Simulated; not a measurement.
## Bands, cutoff and cost in G0W0 for SiS2 (layers cut from the bulk crystal)

How do accuracy and time trade against each other in G0W0 on SiS2 (layers cut from the bulk crystal)?

Main program and level: unnamed code; G0W0 on PBE, plane waves, PAW; PAW set soft_1.

## Step 1: The structure

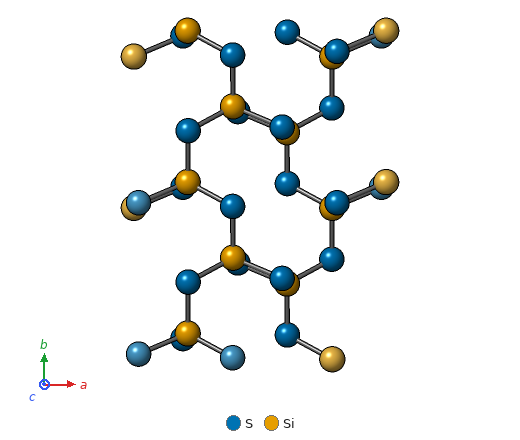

The starting structure, seen from above (sulfur blue, silicon orange). 1×2×1 cells are drawn. Some periodic images of atoms are drawn too.

The cell holds 12 atoms: 8 S and 4 Si. Its edges and angles: a = 7.683 Å, b = 5.859 Å, c = 29.500 Å, α = 90.0°, β = 90.0°, γ = 90.0°. It derives from SiS2. Vacuum lies along c.

The structure was relaxed with PBE-D3(BJ). The runs that relaxed it are not among those shown. The Coulomb interaction is cut off across the vacuum.

## Step 2: 149 empty bands, screening to 13.5 eV

Now the one-shot GW correction: screening in the RPA, then the self-energy of the levels asked for. This step takes PAW set soft_1 files.

Input file input.yaml:

```yaml
crystal:
  lattice:
    - [7.6832864117, 0.0, 0.0]
    - [0.0, 5.8594174778, 0.0]
    - [0.0, 0.0, 29.5]
  atoms:
    - { symbol: S, position: [0.6381132461, 0.0111577225, 0.4465568586] }
    - { symbol: S, position: [0.8618867539, 0.5111577225, 0.4465568586] }
    - { symbol: S, position: [0.1117276746, 0.9868682751, 0.4538040916] }
    - { symbol: S, position: [0.3882723254, 0.4868682751, 0.4538040916] }
    - { symbol: Si, position: [0.864250612, 0.8502751784, 0.4741294159] }
    - { symbol: Si, position: [0.635749388, 0.3502751784, 0.4741294159] }
    - { symbol: Si, position: [0.364250612, 0.5209850416, 0.5258705841] }
    - { symbol: Si, position: [0.135749388, 0.0209850416, 0.5258705841] }
    - { symbol: S, position: [0.8882723254, 0.8843919449, 0.5461959084] }
    - { symbol: S, position: [0.6117276746, 0.3843919449, 0.5461959084] }
    - { symbol: S, position: [0.1381132461, 0.3601024975, 0.5534431414] }
    - { symbol: S, position: [0.3618867539, 0.8601024975, 0.5534431414] }
  periodic: [true, true, false]
kpoints:
  mp_grid: { grid: [2, 2, 1] }
hamiltonian:
  xc: pbe
  pseudopotentials: { kind: paw, paw: { folder: soft_1 } }
scf:
  occupations: { method: fixed }
gw:
  n_empty_bands: 149
  ecut_chi: 13.5
  qp_bands: [v4, c4]
  qp_kpoints: band_edges
  screening: { model: contour_deformation }
```

Launch:

```sh
dft run input.yaml --threads 4 --pin off --max-ram 17510MiB --backend cpu --events-out ev --progress --plain --runs-dir out
```

Numbers of over 12 decimals in the logs are rounded to 6 here.

Output:

```text
Engine: dft, aarch64-unknown-linux-gnu
Pseudopotentials: kind: paw
Pseudopotential: S, paw, valence charge 6, recommended cutoff 420 eV (normal), soft_1/S.paw
Pseudopotential: Si, paw, valence charge 4, recommended cutoff 420 eV (normal), soft_1/Si.paw
Functional definition: PBE
  parameter kappa = 0.804
  parameter beta = 0.066725
  exchange = pbe_x(kappa = kappa, mu = beta*pi^2/3)
  correlation = pbe_c(beta = beta)
Crystal: 12 atoms, lattice volume = 1328.078 Å³
Basis set: ecut = 420 eV, 25893 PW (Γ)
Bands: 44, of which v1, the nominal top of the filled ones, is band 32 counted from 1 (31 counted from 0)
Symmetry: 4 space group operations
Space group: P21/c (ITA 14), of the structure as read, at distance tolerance 1.1e-4 Å
k-points: 4
Non-local potential: S, projectors of the file, l = 0: 2, l = 1: 2, l = 2: 1
Non-local potential: Si, projectors of the file, l = 0: 2, l = 1: 2, l = 2: 1
PAW form: soft (Blöchl's): semilocal exchange-correlation on the pseudo side does not see the compensation charge
PAW one-centre angular grid: S, 110 points (default); XC on 64 Gauss nodes
PAW one-centre angular grid: Si, 110 points (default); XC on 64 Gauss nodes
Initial density: superposition of atomic densities (neutral atoms: chi_scale 0, normalization atom)
Initial wavefunctions: pseudopotential atomic-orbital guess
Functional: x = pbe(κ = 0.804, μ = 0.219515), c = pbe(β = 0.066725)
SCF iter   1: F=—  HF=-9769.321732 eV  |F-HF|=—  |Δ(HF+E_count)|=         —  Δρ=2.02e-2  dr2=5.99e0  ethr=3.10e-3  ⟨swp⟩=8.0  Hψ=1042  notcnv=0  defer=35
preconditioner: auto → Resta (q_TF=auto, 1.646 Å⁻¹)  ε∞=1.6  [insulator: Δε(μ)=3.768 eV  Ē_g=10.478 eV  n_scr=100 (ndim 8)  ℏωp=8.2 eV  f_vac=0.750  ε∞_Penn≈1.6  vacuum switching on, ρ_ref=8.0e-3 e/Å³]
SCF iter   2: F=—  HF=-9767.618336 eV  |F-HF|=—  |Δ(HF+E_count)|=    1.70e0  Δρ=8.59e-3  dr2=6.54e-1  ethr=3.10e-3  ⟨swp⟩=3.2  Hψ=387  notcnv=0  defer=36
SCF iter   3: F=—  HF=-9767.543376 eV  |F-HF|=—  |Δ(HF+E_count)|=   7.50e-2  Δρ=2.64e-3  dr2=9.84e-2  ethr=1.02e-3  ⟨swp⟩=3.8  Hψ=348  notcnv=0  defer=40
SCF iter   4: F=—  HF=-9767.537648 eV  |F-HF|=—  |Δ(HF+E_count)|=   5.73e-3  Δρ=8.67e-4  dr2=2.44e-2  ethr=1.54e-4  ⟨swp⟩=4.5  Hψ=372  notcnv=0  defer=40
SCF iter   5: F=—  HF=-9767.532852 eV  |F-HF|=—  |Δ(HF+E_count)|=   4.80e-3  Δρ=1.40e-4  dr2=2.01e-4  ethr=3.81e-5  ⟨swp⟩=3.2  Hψ=289  notcnv=0  defer=40
SCF iter   6: F=—  HF=-9767.533050 eV  |F-HF|=—  |Δ(HF+E_count)|=   1.98e-4  Δρ=6.89e-5  dr2=3.60e-5  ethr=3.15e-7  ⟨swp⟩=3.8  Hψ=493  notcnv=0  defer=40
SCF iter   7: F=—  HF=-9767.533088 eV  |F-HF|=—  |Δ(HF+E_count)|=   3.81e-5  Δρ=1.01e-5  dr2=2.26e-6  ethr=5.62e-8  ⟨swp⟩=2.2  Hψ=306  notcnv=0  defer=40
SCF iter   8: F=—  HF=-9767.533089 eV  |F-HF|=—  |Δ(HF+E_count)|=   3.76e-7  Δρ=3.72e-6  dr2=3.10e-7  ethr=3.52e-9  ⟨swp⟩=3.8  Hψ=383  notcnv=0  defer=40
SCF iter   9: F=-9767.533089 eV  HF=-9767.533089 eV  |F-HF|=1.28e-8  |Δ(HF+E_count)|=   1.70e-8  Δρ=1.38e-6  dr2=2.37e-8  ethr=1.56e-10  ⟨swp⟩=25.8  Hψ=1520  notcnv=0
SCF 1 converged in 9 iterations: F = -9767.533089 eV  dr2 = 2.37e-8
  greatest PAW one-centre occupation: 0.864 electrons in one spin orbital (limit 2), on the S atom at site 9 (counted from 0), in its partial waves of l = 0
NSCF: frozen V_eff on 4 k-points
G₀W₀ screening: q 1/4
[... further progress lines ...]
SCF converged after 9 iterations
Free energy (F): -9767.533089 eV
Harris-Foulkes:  -9767.533089 eV  (|F-HF|=1.28e-8)
Internal energy: -9767.533089 eV  (E = F + TS)
E sigma→0 (E₀):  -9767.533089 eV
Fermi energy:    -6.519867 eV
--- Per-component energies (eV) ---
  E_band       = -745.671280
  E_kinetic    = 1016.459708
  E_local      = -48486.884795  (includes V_loc(G=0)·N_el)
  E_nonlocal   = 363.253550
  E_hartree    = 23649.363049
  E_xc         = -937.844367
  E_vxc        = -853.298263  (∫ρ·V_xc dr)
  E_paw        = -6914.493851  (= ΣΔE_a)
  E_vpaw       = -83.930063  (= ΣTr[D̂ρ^β])
  E_aug_tail   = 0.000137  (compensation charges beyond the density's cutoff)
  E_ewald      = 21542.613480
  E_smearing   = -0.000000  (= −TS)
  E_closure    = 0.000000  (closes the sum)
  Σ components = -9767.533089   (vs F -9767.533089, Δ=0.00e0)
--- Band table (eV) ---
  k-point 0: bands = [... 28 lower, -6.8119, -6.7855, -6.7262, -6.5756, -3.0264, -2.7590, -2.4186, -2.2665, ... 8 higher]
  k-point 1: bands = [... 28 lower, -6.7429, -6.7429, -6.6745, -6.6745, -3.1763, -3.1763, -2.6221, -2.6221, ... 8 higher]
  k-point 2: bands = [... 28 lower, -7.0829, -7.0829, -6.7715, -6.7715, -2.5407, -2.5407, -2.1010, -2.1010, ... 8 higher]
  k-point 3: bands = [... 28 lower, -6.8501, -6.8501, -6.5199, -6.5199, -2.4767, -2.4767, -2.3383, -2.3383, ... 8 higher]
  ° read free of the cell's end (the report's vacuum.weakly_bound_levels)
--- G₀W₀: contour deformation, 5 samples at zero and on the imaginary axis and 1 off it, 4 q-points, 149 empty bands' worth ---
  eigenvalues of the whole cell's RPA ε∞ on this k-mesh (on a slab, of 1 + 4πα/V) = 1.1537, 1.8614, 1.9968; static W/v taken at q = 0 is 0.660094
  bands read: the sum over 181 bands ends inside a degenerate multiplet in 3 slots, whose members it reads at an even weight; the widest, k=1: bands 181 to 182 (counted from 1) at 1/2 each
  gw.qp_kpoints: band_edges: 4 of 4 stored k-points solved, in 1 pass; an edge of the gap read off the rows below is read off those points alone
    ik  band        ε_KS         Σx   Σc(E_QP)       V_xc       Z   E_QP_lin       E_QP  E_QP is
     0    29     -6.8119   -17.9812     2.5919   -14.8283  0.7936    -7.3785    -7.3730  root
     0    30     -6.7855   -17.7173     2.6224   -14.4696  0.7912    -7.4180    -7.4108  root
     0    31     -6.7262   -18.2196     2.4650   -15.3223  0.7995    -7.1616    -7.1585  root
     0    32     -6.5756   -18.0384     2.6119   -14.8779  0.7942    -7.1295    -7.1242  root
     0    33     -3.0264    -7.3949    -2.7625   -11.8536  0.8171    -1.2807    -1.3301  root
     0    34     -2.7590    -7.3554    -2.7520   -11.7411  0.8163    -1.0798    -1.1252  root
     0    35     -2.4186    -8.7983    -2.9206   -13.6629  0.8127    -0.3996    -0.4747  root
     0    36     -2.2665    -8.5169    -2.8735   -13.2175  0.8203    -0.3779    -0.4394  root
     1    29     -6.7429   -17.8751     2.6438   -14.6415  0.7921    -7.3390    -7.3327  root
     1    30     -6.7429   -17.8751     2.6438   -14.6415  0.7921    -7.3390    -7.3327  root
     1    31     -6.6745   -17.9892     2.6042   -14.8206  0.7931    -7.2446    -7.2389  root
     1    32     -6.6745   -17.9892     2.6042   -14.8206  0.7931    -7.2446    -7.2389  root
     1    33     -3.1763    -7.4778    -2.8090   -12.0020  0.8173    -1.4122    -1.4611  root
     1    34     -3.1763    -7.4778    -2.8090   -12.0020  0.8173    -1.4122    -1.4611  root
     1    35     -2.6221    -8.4416    -2.7936   -13.0781  0.8147    -0.7153    -0.7792  root
     1    36     -2.6221    -8.4416    -2.7936   -13.0781  0.8147    -0.7153    -0.7792  root
     2    29     -7.0829   -17.6953     2.6149   -14.5142  0.7908    -7.6551    -7.6492  root
     2    30     -7.0829   -17.6953     2.6149   -14.5142  0.7908    -7.6551    -7.6492  root
     2    31     -6.7715   -17.6412     2.6066   -14.4151  0.7907    -7.3980    -7.3909  root
     2    32     -6.7715   -17.6412     2.6066   -14.4151  0.7907    -7.3980    -7.3909  root
     2    33     -2.5407    -7.8026    -2.8511   -12.4635  0.8139    -0.6693    -0.7309  root
     2    34     -2.5407    -7.8026    -2.8511   -12.4635  0.8139    -0.6693    -0.7309  root
     2    35     -2.1010    -8.9374    -2.9246   -13.8610  0.8106    -0.0175    -0.1022  root
     2    36     -2.1010    -8.9374    -2.9246   -13.8610  0.8106    -0.0175    -0.1022  root
     3    29     -6.8501   -17.8566     2.6084   -14.6752  0.7927    -7.4289    -7.4230  root
     3    30     -6.8501   -17.8566     2.6084   -14.6752  0.7927    -7.4289    -7.4230  root
     3    31     -6.5199   -17.9915     2.5988   -14.8204  0.7942    -7.0980    -7.0922  root
     3    32     -6.5199   -17.9915     2.5988   -14.8204  0.7942    -7.0980    -7.0922  root
     3    33     -2.4767    -8.6248    -2.8454   -13.3881  0.8131    -0.4852    -0.5587  root
     3    34     -2.4767    -8.6248    -2.8454   -13.3881  0.8131    -0.4852    -0.5587  root
     3    35     -2.3383    -8.1382    -2.9459   -13.0160  0.8131    -0.3331    -0.4064  root
     3    36     -2.3383    -8.1382    -2.9459   -13.0160  0.8131    -0.3331    -0.4064  root
```

Run time: 52 s. Hardware: 4 threads of Arm Neoverse V1, shared host; peak memory 2.7 GiB; 3.4 min of CPU time.

The column dr2 measures how far the density is from self-consistency, as an energy; F and HF (Harris–Foulkes) agree once it is small.

This step gave:

| Item | Value |
| --- | --- |
| bands summed | 181 |
| plane waves in the screening matrix | 147 |
| q-points in the mesh | 4 |
| G0W0 gap on the mesh | 5.631 eV |
| k of the valence top | -0.5, -0.5, 0 |
| k of the conduction bottom | 0, -0.5, 0 |
| starting gap on the mesh | 3.344 eV |
| Z at the valence top | 0.7942 |
| Z at the conduction bottom | 0.8173 |
| least direct G0W0 gap on the computed points | 5.778 eV |

The gap on the mesh goes from 3.34 eV to 5.63 eV, a correction of +2.29 eV. Between the two edge states, bare exchange in place of the xc potential would open the gap by 7.70 eV, and correlation takes back 5.41 eV.

## Step 3: 423 empty bands, screening to 27 eV

Bands and screening cutoff are moved together, since each hides the error of the other.

input.yaml: that of step 2 with these lines changed.

```diff
@@ -27,4 +27,4 @@
 gw:
-  n_empty_bands: 149
-  ecut_chi: 13.5
+  n_empty_bands: 423
+  ecut_chi: 27.0
   qp_bands: [v4, c4]
```

Output:

```text
[...]
Crystal: 12 atoms, lattice volume = 1328.078 Å³
Basis set: ecut = 420 eV, 25893 PW (Γ)
Bands: 44, of which v1, the nominal top of the filled ones, is band 32 counted from 1 (31 counted from 0)
Symmetry: 4 space group operations
[...]
k-points: 4
[...]
SCF iter   1: F=—  HF=-9769.321732 eV  |F-HF|=—  |Δ(HF+E_count)|=         —  Δρ=2.02e-2  dr2=5.99e0  ethr=3.10e-3  ⟨swp⟩=8.0  Hψ=1042  notcnv=0  defer=35
[...]
SCF iter   9: F=-9767.533089 eV  HF=-9767.533089 eV  |F-HF|=1.28e-8  |Δ(HF+E_count)|=   1.70e-8  Δρ=1.38e-6  dr2=2.37e-8  ethr=1.56e-10  ⟨swp⟩=25.8  Hψ=1520  notcnv=0
SCF 1 converged in 9 iterations: F = -9767.533089 eV  dr2 = 2.37e-8
[...]
NSCF: frozen V_eff on 4 k-points
G₀W₀ screening: q 1/4
[... further progress lines ...]
SCF converged after 9 iterations
Free energy (F): -9767.533089 eV
[...]
Internal energy: -9767.533089 eV  (E = F + TS)
E sigma→0 (E₀):  -9767.533089 eV
Fermi energy:    -6.519867 eV
[...]
--- Band table (eV) ---
  k-point 0: bands = [... 28 lower, -6.8119, -6.7855, -6.7262, -6.5756, -3.0264, -2.7590, -2.4186, -2.2665, ... 8 higher]
  k-point 1: bands = [... 28 lower, -6.7429, -6.7429, -6.6745, -6.6745, -3.1763, -3.1763, -2.6221, -2.6221, ... 8 higher]
  k-point 2: bands = [... 28 lower, -7.0829, -7.0829, -6.7715, -6.7715, -2.5407, -2.5407, -2.1010, -2.1010, ... 8 higher]
  k-point 3: bands = [... 28 lower, -6.8501, -6.8501, -6.5199, -6.5199, -2.4767, -2.4767, -2.3383, -2.3383, ... 8 higher]
  ° read free of the cell's end (the report's vacuum.weakly_bound_levels)
[...]
0    29     -6.8119   -17.9812     2.4772   -14.8283  0.7779    -7.4957    -7.4877  root
     0    30     -6.7855   -17.7173     2.5190   -14.4696  0.7759    -7.5240    -7.5142  root
     0    31     -6.7262   -18.2196     2.3224   -15.3223  0.7833    -7.3064    -7.3011  root
     0    32     -6.5756   -18.0384     2.5035   -14.8779  0.7778    -7.2401    -7.2326  root
     0    33     -3.0264    -7.3949    -3.0247   -11.8536  0.8068    -1.5591    -1.5923  root
     0    34     -2.7590    -7.3554    -2.9869   -11.7411  0.8058    -1.3286    -1.3602  root
     0    35     -2.4186    -8.7983    -3.2226   -13.6629  0.8003    -0.7274    -0.7768  root
     0    36     -2.2665    -8.5169    -3.1991   -13.2175  0.8099    -0.7265    -0.7651  root
[...]
3    33     -2.4767    -8.6248    -3.1216   -13.3881  0.8006    -0.7850    -0.8349  root
     3    34     -2.4767    -8.6248    -3.1216   -13.3881  0.8006    -0.7850    -0.8349  root
     3    35     -2.3383    -8.1382    -3.2780   -13.0160  0.8005    -0.6918    -0.7384  root
     3    36     -2.3383    -8.1382    -3.2780   -13.0160  0.8005    -0.6918    -0.7384  root
```

Wall time 2.6 min (4 threads); peak memory 6.6 GiB.

This step gave:

```
bands summed                                 : 455
plane waves in the screening matrix          : 407
q-points in the mesh                         : 4
G0W0 gap on the mesh                         : 5.446 eV
k of the valence top                         : -0.5, -0.5, 0
k of the conduction bottom                   : 0, -0.5, 0
starting gap on the mesh                     : 3.344 eV
Z at the valence top                         : 0.7780
Z at the conduction bottom                   : 0.8066
least direct G0W0 gap on the computed points : 5.599 eV
```

Against the run with 2×2×1 mesh, 149 empty bands, screening to 13.5 eV, PAW set soft_1 files, the gap moves by −0.18 eV.

## Step 4: 910 empty bands, screening to 45 eV

input.yaml: that of step 3 with these lines changed.

```diff
@@ -26,5 +26,6 @@
   occupations: { method: fixed }
+  convergence: { dr2_threshold: 1.0e-10 }
 gw:
-  n_empty_bands: 423
-  ecut_chi: 27.0
+  n_empty_bands: 910
+  ecut_chi: 45.0
   qp_bands: [v4, c4]
```

Output:

```text
[...]
Crystal: 12 atoms, lattice volume = 1328.078 Å³
Basis set: ecut = 420 eV, 25893 PW (Γ)
Bands: 44, of which v1, the nominal top of the filled ones, is band 32 counted from 1 (31 counted from 0)
Symmetry: 4 space group operations
[...]
k-points: 4
[...]
3    32     -6.5199   -17.9915     2.3083   -14.8204  0.7689    -7.3959    -7.3827  root *
     3    33     -2.4768    -8.6248    -3.3252   -13.3881  0.7926    -1.0021    -1.0385  root *
     3    34     -2.4768    -8.6248    -3.3252   -13.3881  0.7926    -1.0021    -1.0385  root *
     3    35     -2.3383    -8.1382    -3.5023   -13.0160  0.7928    -0.9300    -0.9629  root *
     3    36     -2.3383    -8.1382    -3.5023   -13.0160  0.7928    -0.9300    -0.9629  root *
[key lines of the parts left out:]
SCF converged after 11 iterations
Free energy (F): -9767.533089 eV
Fermi energy:    -6.519902 eV
```

Run time: 9.9 min. Hardware: 4 threads; peak memory 12 GiB.

This step gave:

| Item | Value |
| --- | --- |
| bands summed | 942 |
| plane waves in the screening matrix | 923 |
| G0W0 gap on the mesh | 5.436 eV |
| k of the valence top | -0.5, -0.5, 0 |
| k of the conduction bottom | 0, -0.5, 0 |
| starting gap on the mesh | 3.344 eV |
| least direct G0W0 gap on the computed points | 5.590 eV |

Against the run with 2×2×1 mesh, 423 empty bands, screening to 27 eV, PAW set soft_1 files, the gap moves by −0.010 eV.

[end of part 1 of 2]

[Paths, hosts, dates, memory and timing lines, banners, echoed tables and standing remarks are left out of the program output.]

[Logs are printed without paths, hosts, clocks, repeated set-up lines and the standing remarks that a program may print on its own settings, such as how far it seeks lower states.]

[Runs of the session that timed out or met a known fault of the program may be left out.]

[Cells called generated may have been cut or substituted from an entry of the Crystallography Open Database or the Materials Project.]

[Hosts, paths, dates, database ids (printed as entryN), source tags and the programs' standing remarks are cut or masked in the printed files.]
